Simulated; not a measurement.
# CoPd₃: which moments are parallel?

CoPd₃ (space group P6₃/mmc, No. 194). Collinear spins, PBEsol. Red arrows stand for moments up, blue ones for moments down; the arrows' direction in space is only a way to draw them. Other atoms are drawn small. Thin lines mark a cell that repeats in the calculation.

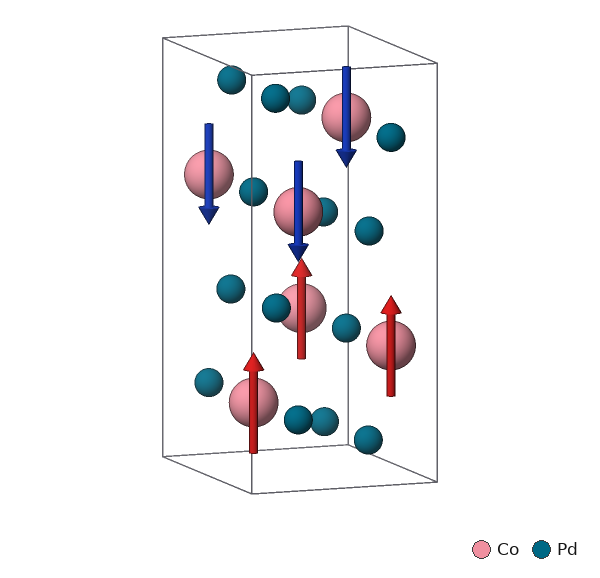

The Co atoms carry 2.21 μB each, as the program attributes them to the atoms. Weaker moments, up to 0.22 μB on Pd, have no arrow. Counted once each, as many moments point up as down, so the order is antiferromagnetic; the picture shows some atoms more than once. Seen from any one Co atom, of the 6 Co at 3.88 Å, 4 are parallel and 2 antiparallel; both Co at 4.47 Å are parallel; of the 6 Co at 5.49 Å, 2 are parallel and 4 antiparallel. Whether this order is the lowest in energy takes runs of other orders to tell.

Measured cost: 5.7 min on 4 threads of Arm Neoverse V1, shared host (SCF, PBEsol, spin-polarised, CoPd3, 16 atoms, k-mesh 10×5×10, cutoff 420 eV).
